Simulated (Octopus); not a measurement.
# PBE (scalar, in the pseudopotentials, sg15 potentials, pseudopotentials sg15, grid spacing 0.17 angstrom) run of H2S (hydrogen sulfide)

What is the energy change on altering one bond length of H2S (hydrogen sulfide) at PBE (scalar, in the pseudopotentials, sg15 potentials, pseudopotentials sg15, grid spacing 0.17 angstrom)? 

The results are computed with Octopus 16.4.

17 further runs of the same task are left out: 15 that didn't finish, 2 set aside as unsound or not needed.

**Experimental background.**

For the gas, Raman spectroscopy puts the symmetric stretch ν₁ at 2602 cm⁻¹ at room temperature, in a natural fluid inclusion that also holds CH₄, CO₂ and N₂ [3]. Infrared absorption of H₂S diluted in SF₆ has its characteristic peak at 2625 cm⁻¹ [2]. The first is assigned to ν₁ but lies roughly 10 cm⁻¹ below the value of the isolated molecule, as expected for a dense gas mixture. The second is a maximum within the rotational structure, not a band origin, and does not separate the symmetric from the antisymmetric stretch.

In ice at 10 K, H₂S formed from SO₂ and H atoms absorbs at 2559 cm⁻¹ [1]. A small band at 1860 cm⁻¹ in the deuterium experiment is assigned to the D–S stretch of solid D₂S [1]. Both belong to molecules with neighbours, which lower the stretching frequency, so the gas values suit a free-molecule calculation better. Harmonic S–H frequencies should be expected roughly 4% above the measured fundamentals.

Photofragment excitation of jet-cooled H₂S in argon gives a single rovibronic line, 0₀₀–1₁₀ (upper–lower), at 71877.7 cm⁻¹, and a feature dominated by 1₁₀–0₀₀ at 71916.5 cm⁻¹ [4]. The rotationless band origin lies between them. These lines test energy differences between specific levels, not a vertical excitation energy.

Sources

[1] "Chemical pathways of SO2 with hydrogen atoms on interstellar ice analogues" (2024, arXiv:2411.09129)
[2] "Electrochemical and Infrared Absorption Spectroscopy Detection of SF6 Decomposition Products" (2017, doi:10.3390/s17112627)
[3] "Phase transitions in natural C-O-H-N-S fluid inclusions - implications for gas mixtures and the behavior of solid H2S at low temperatures" (2021, doi:10.1038/s41467-021-27269-6)
[4] "Rotational and nuclear-spin level dependent photodissociation dynamics of H2S" (2021, doi:10.1038/s41467-021-24782-6)

This is context; the session makes no direct comparison.

### Step 1. The molecule

H2S has 3 atoms, charge 0, and is taken as a singlet. SMILES: `S`. The coordinates come from a PBE0-D4/def2-TZVP relaxation.

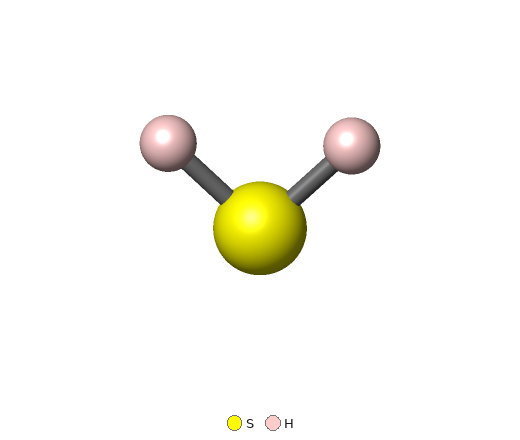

Viewed from a chosen angle; sulfur yellow, hydrogen pink.

### Step 2. Energy and gradient at PBE (scalar, in the pseudopotentials, sg15 potentials, pseudopotentials sg15, grid spacing 0.17 angstrom)

The input, geometry.xyz:

```xyz
3

S      0.495500    -0.280600     0.243900
H      0.097900     0.997700     0.162400
H     -0.593400    -0.717100    -0.406300
```

Launch:

```sh
$ OMP_NUM_THREADS=1 octopus > gs.log
```

Output:

```text
Version                : 16.4
[... 111 lines left out ...]
** Warning:
[... 11 lines left out ...]
Converged eigenvectors: 0
#  State  Eigenvalue [eV]  Occupation    Error
[... 8 lines left out ...]
Converged eigenvectors: 0
#  State  Eigenvalue [eV]  Occupation    Error
[... 66 lines left out ...]
Converged eigenvectors: 0
#  State  Eigenvalue [eV]  Occupation    Error
[... 8 lines left out ...]
Converged eigenvectors: 0
#  State  Eigenvalue [eV]  Occupation    Error
[... 5 lines left out ...]
Info: SCF converged in   23 iterations
** Warning:
**   Some of the states are not fully converged!
[... 1 line left out ...]
Octopus emitted 2 warnings.
```

It took 11 s on 1 thread of Arm Neoverse V2, shared host; peak memory 0.12 GiB.

### Step 3. The distorted shape, same level

The input, geometry.xyz:

```xyz
3

S      0.604377    -0.236955     0.308913
H      0.206777     1.041345     0.227413
H     -0.811155    -0.804390    -0.536325
```

Launch:

```sh
$ OMP_NUM_THREADS=1 octopus > gs.log
```

Output:

```text
Version                : 16.4
[... 111 lines left out ...]
** Warning:
[... 11 lines left out ...]
Converged eigenvectors: 0
#  State  Eigenvalue [eV]  Occupation    Error
[... 8 lines left out ...]
Converged eigenvectors: 0
#  State  Eigenvalue [eV]  Occupation    Error
[... 72 lines left out ...]
Converged eigenvectors: 0
#  State  Eigenvalue [eV]  Occupation    Error
[... 8 lines left out ...]
Converged eigenvectors: 0
#  State  Eigenvalue [eV]  Occupation    Error
[... 5 lines left out ...]
Info: SCF converged in   25 iterations
** Warning:
**   Some of the states are not fully converged!
[... 1 line left out ...]
Octopus emitted 2 warnings.
```

Run time: 13 s. Hardware: 1 thread of Arm Neoverse V2, shared host; peak memory 0.13 GiB.

### Step 4. What came out

At PBE (scalar, in the pseudopotentials, sg15 potentials, pseudopotentials sg15, grid spacing 0.17 angstrom):

| quantity | value |
| --- | --- |
| first shape: total energy | -11.40236 Eh |
| first shape: dipole moment | 0.95 D |
| first shape: HOMO energy | -6.28 eV |
| first shape: largest force on an atom | 0.411 eV/Å |
| distorted shape: total energy | -11.36418 Eh |
| distorted shape: dipole moment | 0.92 D |
| distorted shape: HOMO energy | -6.23 eV |
| distorted shape: largest force on an atom | 3.845 eV/Å |
| energy change with the S1–H3 bond stretched from 1.341 to 1.744 Å | 1.039 eV |

In words: With the S1–H3 bond stretched from 1.341 to 1.744 Å the energy rises by 1.04 eV (24 kcal/mol). The first shape isn't relaxed at this level, so the change isn't measured from a minimum. The largest force (first shape) is 0.41 eV/Å: the shape isn't a stationary point for this species at this level.
